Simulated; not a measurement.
# Magnetic state of CaSi3Ir from several starts

Aim: find out whether CaSi3Ir carries moments, and which collinear order costs least.

Calculated with an electronic-structure code; PBEsol; plane-wave spin-polarised DFT, collinear, default PAW files, self-consistent single point.

**1. Starting point**

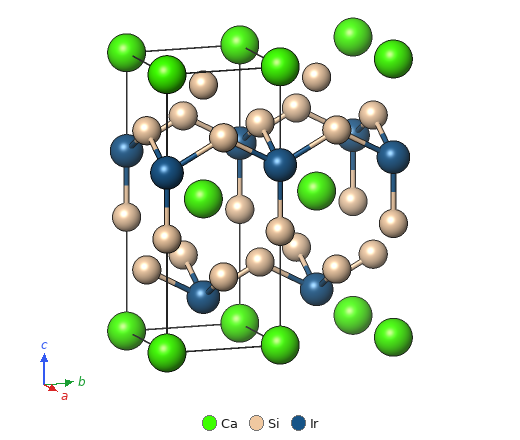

The cell as given, slightly off an axis (calcium green, silicon light orange, iridium blue). 1×2×1 cells are drawn. This picture shows the conventional cell, with its axes. Some periodic images of atoms are drawn too.

Structure file:

```cif
data_structure
_symmetry_space_group_name_H-M 'P 1'
_symmetry_Int_Tables_number 1
_cell_length_a 5.7628
_cell_length_b 5.7628
_cell_length_c 5.7628
_cell_angle_alpha 137.375
_cell_angle_beta 137.375
_cell_angle_gamma 61.861
_cell_volume 86.74
loop_
_atom_site_label
_atom_site_type_symbol
_atom_site_fract_x
_atom_site_fract_y
_atom_site_fract_z
_atom_site_occupancy
Ca1 Ca 0.99997 0.99997 0.00000 1
Si2 Si 0.40895 0.40895 0.00000 1
Si3 Si 0.25904 0.75904 0.50000 1
Si4 Si 0.75904 0.25904 0.50000 1
Ir5 Ir 0.64712 0.64712 0.00000 1
```

**2. Start 1: ferro +**

The density is converged from the given moments; the state reached depends on that start.

All moments start parallel, the simplest order.

File input.yaml:

```yaml
crystal:
  lattice:
    - [-2.0945033, 2.0945033, 4.94328244]
    - [2.0945033, -2.0945033, 4.94328244]
    - [2.0945033, 2.0945033, -4.94328244]
  atoms:
    - { symbol: Ca, position: [0.99997465, 0.99997465, 0.0] }
    - { symbol: Si, position: [0.40895194, 0.40895194, 0.0] }
    - { symbol: Si, position: [0.25904259, 0.75904259, 0.5] }
    - { symbol: Si, position: [0.75904259, 0.25904259, 0.5] }
    - { symbol: Ir, position: [0.64711824, 0.64711824, 0.0], spin: 1.0 }
magnetization:
  spin_polarized: true
kpoints:
  mp_grid: { grid: [12, 12, 12] }
hamiltonian:
  xc: pbesol
scf:
  occupations: { method: fermi_dirac, width: 0.1 }
  lower_state_search: "off"
checkpoint:
  write: ground.run
  compress: false
  write_wavefunctions: false
  write_every: 100000
```

Launch:

```bash
$ dft run input.yaml --threads 8 --pin off --max-ram 15360MiB --backend cpu --events-out ev --progress --plain --runs-dir out
```

Numbers of over 12 decimals in the logs are rounded to 6 here.

The program printed:

```text
Engine: dft, x86_64-unknown-linux-gnu
Pseudopotentials: kind: paw
Pseudopotential: Ca, paw, valence charge 10, recommended cutoff 420 eV (normal), Ca.paw
Pseudopotential: Si, paw, valence charge 4, recommended cutoff 420 eV (normal), Si.paw
Pseudopotential: Ir, paw, valence charge 17, recommended cutoff 420 eV (normal), Ir.paw
Functional definition: PBEsol
  exchange = pbesol_x
  correlation = pbesol_c
Crystal: 5 atoms, lattice volume = 86.744 Å³
Basis set: ecut = 420 eV, 1661 PW (Γ)
Bands: 25, of which v1, the nominal top of the filled ones, is band 20 counted from 1 (19 counted from 0)
Symmetry: 8 space group operations
Space group: I4mm (ITA 107), of the structure as read, at distance tolerance 4.4e-5 Å
Magnetic group: BNS 107.227 (UNI 887), of the structure as read, at distance tolerance 4.4e-5 Å
k-points: 163 of 1728 (time reversal used)
Non-local potential: Ca, projectors of the file, l = 0: 3, l = 1: 2, l = 2: 2
Non-local potential: Si, projectors of the file, l = 0: 2, l = 1: 2, l = 2: 2
Non-local potential: Ir, projectors of the file, l = 0: 3, l = 1: 2, l = 2: 2, l = 3: 1
PAW form: soft (Blöchl's): semilocal exchange-correlation on the pseudo side does not see the compensation charge
PAW frozen core: Ca, regenerated for the run's functional, and the local potential with it (the file was generated under x = pbe(κ = 0.804, μ = 0.219515), c = pbe(β = 0.066725))
PAW frozen core: Si, regenerated for the run's functional, and the local potential with it (the file was generated under x = pbe(κ = 0.804, μ = 0.219515), c = pbe(β = 0.066725))
PAW frozen core: Ir, regenerated for the run's functional, and the local potential with it (the file was generated under x = pbe(κ = 0.804, μ = 0.219515), c = pbe(β = 0.066725))
PAW one-centre angular grid: Ca, 110 points (default); XC on 64 Gauss nodes
PAW one-centre angular grid: Si, 110 points (default); XC on 64 Gauss nodes
PAW one-centre angular grid: Ir, 590 points (default); XC on 64 Gauss nodes
Initial density: superposition of atomic densities (chi_scale 0.1, normalization cell, long waves kept (reshape's long-wave potential 0.00 eV rms))
Starting moments: Σ|m| = 1 μB on 1 of 5 sites
Initial wavefunctions: pseudopotential atomic-orbital guess
Functional: x = pbesol(κ = 0.804, μ = 0.123457), c = pbesol(β = 0.046)
SCF iter   1: F=—  HF=-15462.743248 eV  |F-HF|=—  |Δ(HF+E_count)|=         —  Δρ=6.04e-2 (↑6.04e-2 ↓2.92e-2)  dr2=1.18e1  dr2_m=3.29e-1  M=0.175 μB ∫|m|=0.278 μB  β_m=0.30  ethr=3.10e-3  ⟨swp⟩=7.6  Hψ=44858  notcnv=0
preconditioner: auto → Kerker (q_TF=auto, 2.388 Å⁻¹)  [metal: Δε(μ)=0.003 eV  Ē_g=6.448 eV  σ=0.100 eV  W_gap=0.01  n_scr=14 (ndim 8)  ℏωp=19.1 eV  f_vac=0.000  D(μ)=2.02/eV (n_scr^D=10)]
spin=Collinear: Kerker preconditioning applied to the charge; magnetization (m = ρ↑ − ρ↓) channel mixes plain (no charge-response kernel on spin).
SCF iter   2: F=—  HF=-15461.103761 eV  |F-HF|=—  |Δ(HF+E_count)|=    1.64e0  Δρ=2.96e-2 (↑2.96e-2 ↓1.60e-2)  dr2=1.94e0  dr2_m=1.95e-1  M=0.102 μB ∫|m|=0.184 μB  β_m=0.30  ethr=3.10e-3  ⟨swp⟩=3.6  Hψ=19634  notcnv=0
SCF iter   3: F=—  HF=-15460.789276 eV  |F-HF|=—  |Δ(HF+E_count)|=   3.14e-1  Δρ=1.53e-2 (↑1.41e-2 ↓1.53e-2)  dr2=4.60e-1  dr2_m=1.11e-1  M=0.068 μB ∫|m|=0.131 μB  β_m=0.30  ethr=3.10e-3  ⟨swp⟩=3.1  Hψ=13589  notcnv=0
SCF iter   4: F=—  HF=-15460.682785 eV  |F-HF|=—  |Δ(HF+E_count)|=   1.06e-1  Δρ=1.05e-2 (↑7.73e-3 ↓1.05e-2)  dr2=2.79e-2  dr2_m=6.12e-2  M=0.052 μB ∫|m|=0.102 μB  β_m=0.30  ethr=1.18e-3  ⟨swp⟩=4.0  Hψ=18507  notcnv=0  defer=2
SCF iter   5: F=—  HF=-15460.685628 eV  |F-HF|=—  |Δ(HF+E_count)|=   2.84e-3  Δρ=6.81e-3 (↑6.81e-3 ↓6.61e-3)  dr2=7.70e-3  dr2_m=3.39e-2  M=0.039 μB ∫|m|=0.081 μB  β_m=0.30  ethr=7.15e-5  ⟨swp⟩=2.4  Hψ=13028  notcnv=0  defer=2
SCF iter   6: F=—  HF=-15460.689165 eV  |F-HF|=—  |Δ(HF+E_count)|=   3.54e-3  Δρ=5.08e-3 (↑5.08e-3 ↓4.71e-3)  dr2=1.14e-3  dr2_m=1.89e-2  M=0.029 μB ∫|m|=0.063 μB  β_m=0.30  ethr=1.97e-5  ⟨swp⟩=2.0  Hψ=14763  notcnv=0  defer=2
SCF iter   7: F=—  HF=-15460.691661 eV  |F-HF|=—  |Δ(HF+E_count)|=   2.50e-3  Δρ=3.69e-3 (↑3.64e-3 ↓3.69e-3)  dr2=3.09e-4  dr2_m=1.06e-2  M=0.021 μB ∫|m|=0.049 μB  β_m=0.30  ethr=2.93e-6  ⟨swp⟩=2.5  Hψ=12907  notcnv=0  defer=2
Mixer restart at iter 7: flushing history
spin-set hold released at iteration 7 (site moments contracting): the magnetisation degrees of freedom join the quasi-Newton model from the next iteration; the mixer history was flushed
SCF iter   8: F=—  HF=-15460.693211 eV  |F-HF|=—  |Δ(HF+E_count)|=   1.55e-3  Δρ=2.76e-3 (↑2.74e-3 ↓2.76e-3)  dr2=1.97e-4  dr2_m=5.97e-3  M=0.016 μB ∫|m|=0.039 μB  β_m=0.65  ethr=7.91e-7  ⟨swp⟩=2.0  Hψ=10564  notcnv=0  defer=2
SCF iter   9: F=—  HF=-15460.695352 eV  |F-HF|=—  |Δ(HF+E_count)|=   2.14e-3  Δρ=1.17e-4 (↑1.13e-4 ↓1.17e-4)  dr2=1.33e-5  dr2_m=9.03e-6  M=-0.000 μB ∫|m|=0.004 μB  β_m=0.82  ethr=5.06e-7  ⟨swp⟩=3.1  Hψ=17151  notcnv=0  defer=2
SCF iter  10: F=—  HF=-15460.695366 eV  |F-HF|=—  |Δ(HF+E_count)|=   1.46e-5  Δρ=4.15e-5 (↑4.15e-5 ↓3.72e-5)  dr2=4.10e-6  dr2_m=8.66e-7  M=-0.000 μB ∫|m|=0.001 μB  β_m=0.91  ethr=3.42e-8  ⟨swp⟩=2.0  Hψ=11763  notcnv=0  defer=2
SCF iter  11: F=—  HF=-15460.695367 eV  |F-HF|=—  |Δ(HF+E_count)|=   7.67e-7  Δρ=1.29e-5 (↑1.29e-5 ↓1.03e-5)  dr2=8.69e-7  dr2_m=5.26e-9  M=-0.000 μB ∫|m|=0.000 μB  β_m=0.89  ethr=1.05e-8  ⟨swp⟩=2.2  Hψ=12530  notcnv=0  defer=2
SCF iter  12: F=—  HF=-15460.695367 eV  |F-HF|=—  |Δ(HF+E_count)|=   1.19e-7  Δρ=8.14e-6 (↑4.87e-6 ↓8.14e-6)  dr2=2.64e-7  dr2_m=7.32e-9  M=-0.000 μB ∫|m|=0.000 μB  β_m=0.87  ethr=2.23e-9  ⟨swp⟩=2.0  Hψ=11035  notcnv=0  defer=2
iter 13 did not close the SCF: its close was put off for a magnetic moment that had not settled (scf_convergence_deferred on its scf_iter line)
SCF iter  13: F=-15460.695367 eV  HF=-15460.695367 eV  |F-HF|=1.52e-8  |Δ(HF+E_count)|=   3.22e-8  Δρ=2.70e-6 (↑1.48e-6 ↓2.70e-6)  dr2=2.21e-8  dr2_m=1.46e-9  M=-0.000 μB ∫|m|=0.000 μB  β_m=0.87  ethr=2.56e-10  ⟨swp⟩=2.1  Hψ=15677  notcnv=0
iter 14 did not close the SCF: its close was put off for a magnetic moment that had not settled (scf_convergence_deferred on its scf_iter line)
SCF iter  14: F=-15460.695367 eV  HF=-15460.695367 eV  |F-HF|=2.07e-10  |Δ(HF+E_count)|=   3.29e-9  Δρ=4.53e-7 (↑3.41e-7 ↓4.53e-7)  dr2=4.96e-10  dr2_m=7.24e-11  M=0.000 μB ∫|m|=0.000 μB  β_m=0.93  ethr=5.68e-11  ⟨swp⟩=1.0  Hψ=22532  notcnv=0
SCF iter  15: F=-15460.695367 eV  HF=-15460.695367 eV  |F-HF|=1.09e-11  |Δ(HF+E_count)|=  7.28e-12  Δρ=7.05e-8 (↑5.92e-8 ↓7.05e-8)  dr2=2.01e-11  dr2_m=5.00e-13  M=0.000 μB ∫|m|=0.000 μB  ethr=1.27e-12  ⟨swp⟩=1.0  Hψ=22326  notcnv=0
WARN: the starting moments were not kept: the SCF closed with an absolute magnetisation of 1.2e-6 μB, where they sum to 1 μB in size (1 site). That is at most 0.1 of that sum. Measured as dr2_m measures the in/out step, that magnetisation stands 9.5e-14 eV from none, at or under the dr2_threshold of 1.0e-7 eV: it is no larger than a step whose dr2_m would equal this threshold. The system may hold no moment; this SCF  [...]
SCF 1 converged in 15 iterations: F = -15460.695367 eV  dr2 = 2.01e-11
  greatest PAW one-centre occupation: 1.000 electrons in one spin orbital (limit 2), on the Ir atom at site 4 (counted from 0), in its partial waves of l = 0
SCF converged after 15 iterations
Magnetization: 0.0000 μB (19.5000 up, 19.5000 down)
Absolute magnetization: 0.0000 μB (∫|ρ↑−ρ↓|, with the PAW one-centre terms)
Spin contamination: 0.0000 ħ² per cell (⟨S²⟩ above its minimum at these occupations)
Per-site moments (μB) at R_I (Å): [(7.295595748843656e-8, 1.277000), (1.6498300537715665e-7, 0.971292), (1.5807097969270254e-9, 0.977145), (1.5807096648969015e-9, 0.977145), (-2.740482360210723e-7, 0.971292)]
Free energy (F): -15460.695367 eV
Harris-Foulkes:  -15460.695367 eV  (|F-HF|=1.09e-11)
Internal energy: -15460.635912 eV  (E = F + TS)
E sigma→0 (E₀):  -15460.665640 eV
Entropy (-TS):   -0.059455 eV (-11.891 meV/atom)
Fermi energy:    11.465435 eV
--- Per-component energies (eV) ---
  E_band       = -341.532386
  E_kinetic    = 1028.114791
  E_local      = -2940.461302  (includes V_loc(G=0)·N_el)
  E_nonlocal   = 216.821243
  E_hartree    = 1138.139052
  E_xc         = -570.194596
  E_vxc        = -615.543793  (∫ρ·V_xc dr)
  E_paw        = -11421.941965  (= ΣΔE_a)
  E_vpaw       = -306.741714  (= ΣTr[D̂ρ^β])
  E_aug_tail   = 0.000076  (compensation charges beyond the density's cutoff)
  E_ewald      = -2911.591972
  E_core_change = 0.478761  (= ΣΔE_core)
  E_smearing   = -0.059455  (= −TS)
  E_closure    = 0.000000  (closes the sum)
  Σ components = -15460.695367   (vs F -15460.695367, Δ=0.00e0)
```

Wall time 27 s (8 threads of Intel Xeon at 2.70GHz, shared host); peak memory 0.86 GiB.

The column dr2 measures how far the density is from self-consistency, as an energy; F and HF (Harris–Foulkes) agree once it is small.

The site moment vanishes on all atoms.

The run ends non-magnetic by the rule used here (no moment over 0.15 μB; the largest is 0.000).

**3. Start 2: antiferro q=(0,0,1/2) +−**

Wavevectors q are in fractions of the reciprocal vectors of the first cell as typed.

Opposed moments come next; the k mesh has the same density, so that energies compare.

The cell is doubled to 10 atoms to hold this order.

input.yaml, the sections that differ from step 2:

```yaml
crystal:
  lattice:
    - [-2.0945033, 2.0945033, 4.94328244]
    - [2.0945033, -2.0945033, 4.94328244]
    - [4.1890066, 4.1890066, -9.88656488]
  atoms:
    - { symbol: Ca, position: [0.99997465, 0.99997465, 0.0] }
    - { symbol: Ca, position: [0.99997465, 0.99997465, 0.5] }
    - { symbol: Si, position: [0.40895194, 0.40895194, 0.0] }
    - { symbol: Si, position: [0.40895194, 0.40895194, 0.5] }
    - { symbol: Si, position: [0.25904259, 0.75904259, 0.25] }
    - { symbol: Si, position: [0.25904259, 0.75904259, 0.75] }
    - { symbol: Si, position: [0.75904259, 0.25904259, 0.25] }
    - { symbol: Si, position: [0.75904259, 0.25904259, 0.75] }
    - { symbol: Ir, position: [0.64711824, 0.64711824, 0.0], spin: 1.0 }
    - { symbol: Ir, position: [0.64711824, 0.64711824, 0.5], spin: -1.0 }
kpoints:
  mp_grid: { grid: [12, 12, 6] }
# magnetization, hamiltonian, scf, checkpoint: as in step 2
```

The program printed:

```text
[...]
Crystal: 10 atoms, lattice volume = 173.487 Å³
Basis set: ecut = 420 eV, 3387 PW (Γ)
Bands: 50, of which v1, the nominal top of the filled ones, is band 39 counted from 1 (38 counted from 0)
Symmetry: 4 space group operations
[...]
k-points: 154 of 864 (time reversal used)
[...]
Starting moments: Σ|m| = 2 μB on 2 of 10 sites
Starting magnetic order: antiferromagnet; a translation exchanges its spin sublattices: spin-degenerate at every k-point
[...]
SCF iter   1: F=—  HF=-30925.484904 eV  |F-HF|=—  |Δ(HF+E_count)|=         —  Δρ=4.75e-2 (↑4.75e-2 ↓4.75e-2)  dr2=2.38e1  dr2_m=6.62e-1  M=0.000 μB ∫|m|=0.533 μB  β_m=0.30  ethr=3.10e-3  ⟨swp⟩=9.4  Hψ=37712  notcnv=0  defer=7
[...]
SCF iter  15: F=-30921.390734 eV  HF=-30921.390734 eV  |F-HF|=1.46e-11  |Δ(HF+E_count)|=  2.80e-10  Δρ=4.38e-8 (↑4.38e-8 ↓4.38e-8)  dr2=1.25e-11  dr2_m=8.33e-13  M=0.000 μB ∫|m|=0.000 μB  ethr=1.00e-12  ⟨swp⟩=1.0  Hψ=19370  notcnv=0
[...]
SCF 1 converged in 15 iterations: F = -30921.390734 eV  dr2 = 1.25e-11
[...]
SCF converged after 15 iterations
Magnetization: 0.0000 μB (39.0000 up, 39.0000 down)
Absolute magnetization: 0.0000 μB (∫|ρ↑−ρ↓|, with the PAW one-centre terms)
[...]
Per-site moments (μB) at R_I (Å): [(6.995098536048981e-8, 1.277000), (-6.995098536048985e-8, 1.277000), (3.384044689778838e-9, 0.971292), (-3.3840446897788465e-9, 0.971292), (-2.4410874328974183e-18, 0.977145), (2.441069844151753e-18, 0.977145), (-2.4359832462734897e-18, 0.977145), (2.43597320452855e-18, 0.977145), (-1.8657919759154655e-7, 0.971292), (1.8657919759154655e-7, 0.971292)]
Free energy (F): -30921.390734 eV
[...]
Internal energy: -30921.271825 eV  (E = F + TS)
E sigma→0 (E₀):  -30921.331279 eV
Entropy (-TS):   -0.118909 eV (-11.891 meV/atom)
Fermi energy:    11.465435 eV
[...]
```

It took 42 s on 8 threads; peak memory 1.7 GiB.

The site moment vanishes on all atoms.

The run ends non-magnetic by the rule used here (no moment over 0.15 μB; the largest is 0.000).

**4. Outcome**

```
lowest state found        : non-magnetic
starts that kept a moment : 0 of 2
```

What this shows: None of the 2 starts keeps a moment, so these runs find no magnetism at this level; orders in larger cells may still exist. The runs' energies spread over under 0.001 meV an atom.

What this leaves open: Only free energies at a smearing of 0.1 eV are compared; with states at the Fermi level the differences shift at zero width. Only 1 distinct collinear end states were compared; further patterns, canted and longer-period orders are not in the ranking. The cell is a computed entry of a database, at its computed volume; whether it is the phase that this substance takes at low temperature was not checked, so the results belong to this structure alone. The program's own search for lower states was off in the run that this rests on.

[Logs and program files are shortened in this print: banners, set-up blocks, solver, clock and traceback lines can be left out without a mark of their own.]

[Logs are printed without paths, hosts, clocks, repeated set-up lines and the standing remarks that a program may print on its own settings, such as how far it seeks lower states.]

[Hosts, paths, dates, database ids (printed as entryN), source tags and the programs' standing remarks are cut or masked in the printed files.]

[Where a cell is said to come from a database of computed structures, the database is the Materials Project.]
